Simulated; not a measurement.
Consider SrZrS3 (Pnma).

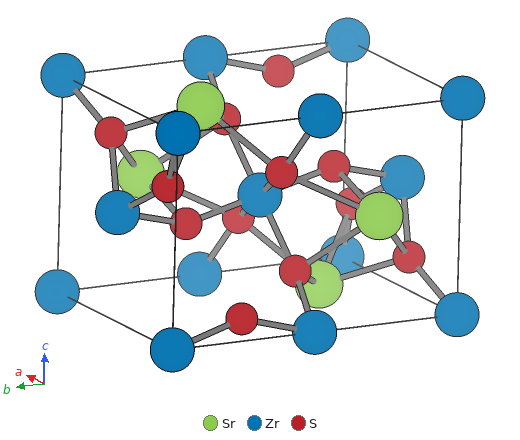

The structure (strontium green, zirconium blue, sulfur red). Bonds to atoms that aren't drawn are left out. Some periodic images of atoms are drawn too.

```xyz
20
Lattice="7.1030 0.0000 0.0000 0.0000 9.7580 0.0000 0.0000 0.0000 6.7310" Properties=species:S:1:pos:R:3 pbc="T T T"
Sr    0.5737    2.4395    3.1969
Sr    2.9778    7.3185    6.5624
Sr    4.1252    2.4395    0.1686
Sr    6.5293    7.3185    3.5341
Zr    0.0000    0.0000    0.0000
Zr    3.5515    0.0000    3.3655
Zr    3.5515    4.8790    3.3655
Zr    0.0000    4.8790    0.0000
S     3.6909    7.3185    2.7108
S     6.9636    2.4395    6.0763
S     0.1394    7.3185    0.6547
S     3.4121    2.4395    4.0202
S     2.1499    0.4902    1.3013
S     1.4016    9.2678    4.6668
S     5.7014    4.3888    2.0642
S     4.9531    5.3692    5.4297
S     2.1499    4.3888    1.3013
S     1.4016    5.3692    4.6668
S     5.7014    0.4902    2.0642
S     4.9531    9.2678    5.4297
```

Geometry: measured lattice cell, ions relaxed with LDA; the structure entry is the Materials Project's. The runs that relaxed it are not among those shown. PAW set soft_2, made with PBE.

Gaps computed with an electronic-structure code without a self-energy: LDA 1.08 eV, LDA+SOC 1.05 eV, HSE06 2.00 eV and PBE0 2.66 eV. The mean ε∞ by LDA perturbation theory is 9.84.

Question: Estimate the G0W0@LDA gap with 2×2×2 mesh, 1392 empty bands, screening to 120 eV, default PAW files.

About 2.02 eV: on its mesh the run moves the gap from 1.05 eV by +0.97 eV. Among the scalar-relativistic levels given, HSE06 is nearest (−0.02 eV). One-shot corrections scale roughly with one over ε∞, here 0.10. Spin-orbit coupling is not in that value; its −0.04 eV at the LDA level would bring it to about 1.98 eV. Bands and cutoff are finite, so the gap is not at the basis limit. The miss can reach some tenths of an eV and take either sign; the mesh is an error of its own. The 2×2×2 mesh is coarse for this cell (its supercell is 13 Å along the shortest edge). The RPA ε∞ on it, from the LDA start, is 12.21, 12.86 and 15.08; such meshes misread the long-range screening, most where the gap is narrow. The many-body steps are scalar-relativistic: spin-orbit coupling is not in them.

Wall times in the study that this comes from, which may hold more runs than are used here (SrZrS3, 20 atoms, cutoff 420 eV), all on 1 × NVIDIA GB200 with 32 threads of Arm Neoverse V2, shared host:

| run | level | k-mesh | empty bands | screening cutoff | frequencies | wall time |
| --- | --- | --- | --- | --- | --- | --- |
| SCF and bands | LDA | 4×2×4 | – | – | – | 2.1 s |
| G0W0 | LDA | 2×2×2 | 1392 | 120 eV | contour deformation | 25 s |
| SCF and bands | HSE06 | 2×2×2 | – | – | – | 9.1 s |
| SCF and bands | LDA, spin-orbit | 4×2×4 | – | – | – | 2.8 s |
| dielectric response | LDA | 4×2×4 | – | – | – | 11 s |
| SCF and bands | PBE0 | 2×2×2 | – | – | – | 9.3 s |

[Paths, hosts, dates, memory and timing lines, banners, echoed tables and standing remarks are left out of the program output.]

[Logs are printed without paths, hosts, clocks, repeated set-up lines and the standing remarks that a program may print on its own settings, such as how far it seeks lower states.]

[Runs of the session that timed out or met a known fault of the program may be left out.]

[Cells called generated may have been cut or substituted from an entry of the Crystallography Open Database or the Materials Project.]

[Hosts, paths, dates, database ids (printed as entryN), source tags and the programs' standing remarks are cut or masked in the printed files.]
